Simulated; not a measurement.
# Band structure of SiO₂

SiO₂, tetragonal, space group I4̄2d (No. 122), a = 4.748 Å and c = 7.488 Å. The bands below were taken from an LDA calculation by the program (a plane-wave cutoff of 420 eV and 8 × 8 × 8 k-points). Dots are the computed points. Zero is the top of the valence band.

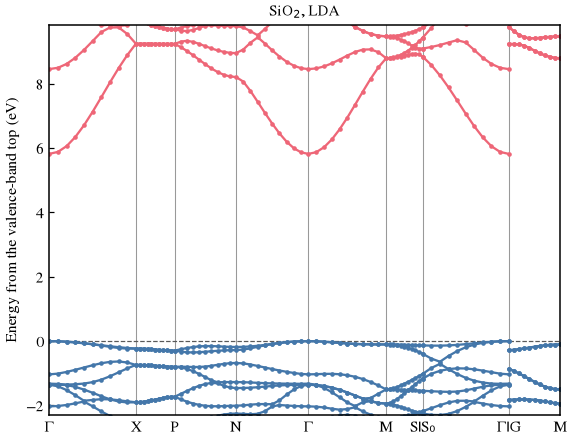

Both band edges lie at Γ on this path. The gap is 5.82 eV and direct on this path, to within 0.01 eV. Gaps from LDA tend to fall short of measured ones, often by a third or more.

Run time: 6.6 s on 1 × NVIDIA H100 80GB HBM3 (shared by up to 3 runs) with 4 threads of AMD EPYC 7R13 (Zen 3), shared host (SCF and bands, LDA, SiO2, 6 atoms, k-mesh 8×8×8, cutoff 420 eV).
